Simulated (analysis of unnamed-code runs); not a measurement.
# Charge states of H_i in Al₂ZnS₄

An H interstitial, placed at a bond centre next to S (H_i) in Al₂ZnS₄ (Fd3̄m), in a supercell of 56 atoms, by PBEsol in Quantum ESPRESSO. Formation energies are given with chemical potentials of the pure elements. The solid line is the lowest formation energy, dotted lines continue each charge state, and the slope is the charge.

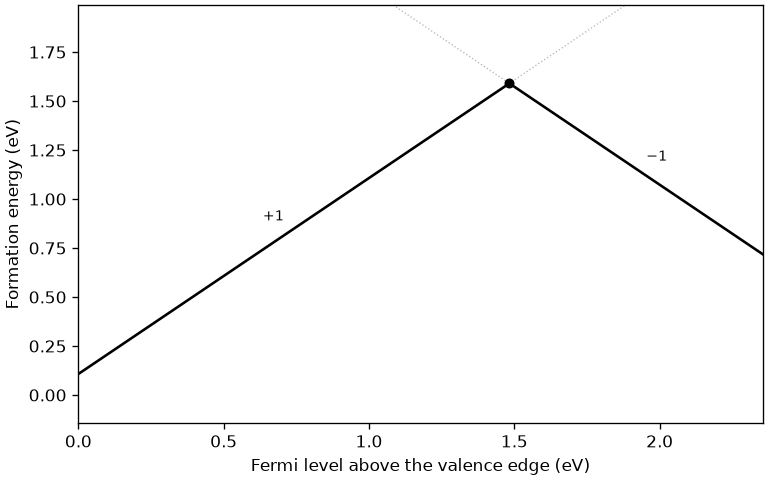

## Read from the plot

1. Which charge state is the lowest with the Fermi level 0.9 eV above the valence edge, and what does the defect cost there?
2. Where is the level ε(+1/−1)?

## Answers

1. +1, at 1.01 eV.
2. 1.48 eV above the valence edge, which is 0.87 eV below the conduction edge.

Charge states from +1 to −1 were run. Only this site was run; in some charge states another one may be lower. The corrections for finite cell size reach 0.17 eV. PBEsol gives a gap of 2.36 eV, probably less than the measured one, and it can misplace deep levels by several tenths of an eV. H is taken from the pure element. If one of its compounds is more stable under these conditions, the defect costs more, by the same amount in every charge state. The host's structure is taken as given; whether Al₂ZnS₄ has it at room conditions isn't tested.

Unless a measurement is named, the values are calculated.

Measured cost of this study's runs, whether or not they are used above (Al16Zn8HS32, 57 atoms), on shared hosts:

| program | run | level | charge | k-mesh | cutoff | hardware | wall time |
| --- | --- | --- | --- | --- | --- | --- | --- |
| unnamed code | relaxation of atoms | PBEsol | -1 | 1×1×1 | 420 eV | 2 threads of Intel Xeon Platinum 8259CL at 2.50GHz (Skylake/Cascade Lake) | 4.1 min |
| unnamed code | relaxation of atoms | PBEsol | +1 | 1×1×1 | 420 eV | 2 threads of Intel Xeon Platinum 8259CL at 2.50GHz (Skylake/Cascade Lake) | 2.5 min |
| unnamed code | relaxation of atoms | PBEsol, spin-polarised | 0 | 1×1×1 | 420 eV | 2 threads of Intel Xeon Platinum 8259CL at 2.50GHz (Skylake/Cascade Lake) | 12 min |
